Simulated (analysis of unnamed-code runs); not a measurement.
# Configuration-coordinate diagram: V_O in YPO₄

An O vacancy (V_O) in YPO₄ (I4₁/amd), in a supercell of 96 atoms, LDA. The upper curve is the defect before it captures an electron that waits at the conduction-band edge, the lower one after the capture. Points are runs on the straight line between the two relaxed structures, lines harmonic fits.

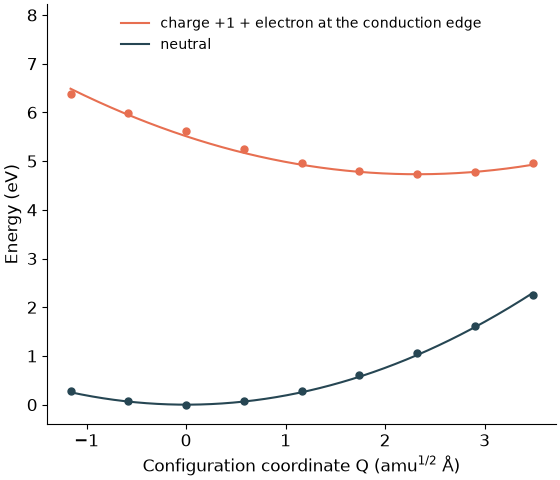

The two minima lie 2.32 amu¹ᐟ² Å apart, and the upper one is 4.73 eV higher. That 4.73 eV is the energy set free when the electron is captured; LDA makes gaps too small as a rule, so the true one is probably larger. The curves stay far apart near the minima, so no thermal barrier can be read off; the rate hangs on how far the vibrational states of the two overlap. The curvatures amount to vibrations of 40 meV below and 35 meV above; with the relaxation energies of 1.05 and 0.88 eV this gives Huang–Rhys factors of 26.5 and 25.3. One effective coordinate stands for all vibrations here.

Values given without a source come from calculations.

Wall times in the study that this comes from, which may hold more runs than are used here, all on 4 threads of Intel Xeon Platinum 8259CL at 2.50GHz (Skylake/Cascade Lake), shared host:

| run | level | formula | atoms | charge | k-mesh | cutoff | runs | wall time |
| --- | --- | --- | --- | --- | --- | --- | --- | --- |
| relaxation of atoms | LDA, spin-polarised | Y16P16O63 | 95 | +1 | 1×1×1 | 420 eV | 1 | 2.8 min |
| relaxation of atoms | LDA | Y16P16O63 | 95 | 0 | 1×1×1 | 420 eV | 1 | 88 s |
| write-host-input (post-processing) | LDA | YPO4 | 12 | 0 | – | – | 2 | 0.96 to 1.4 s each |
| relaxation of atoms | LDA | YPO4 | 12 | 0 | 2×2×2 | 420 eV | 1 | 2.1 s |
| SCF and fields at the nuclei | LDA, spin-polarised | Y16P16O63 | 95 | +1 | 1×1×1 | 420 eV | 1 | 79 s |
| SCF | LDA | Y16P16O63 | 95 | 0 | 1×1×1 | 420 eV | 2 | 24 to 29 s each |
| SCF and bands | LDA | YPO4 | 12 | 0 | 2×2×2 | 420 eV | 1 | 17 s |
| place-levels (post-processing) | LDA | Y16P16O63 | 95 | 0 | – | – | 1 | 0.52 s |
| SCF, from a saved state | LDA, spin-polarised | Y16P16O63 | 95 | +1 | 1×1×1 | 420 eV | 9 | 21 to 62 s each |
| SCF, from a saved state | LDA | Y16P16O63 | 95 | 0 | 1×1×1 | 420 eV | 9 | 17 to 23 s each |

Each time is that of one step. Some steps read the files of earlier runs, which need not all be listed here.
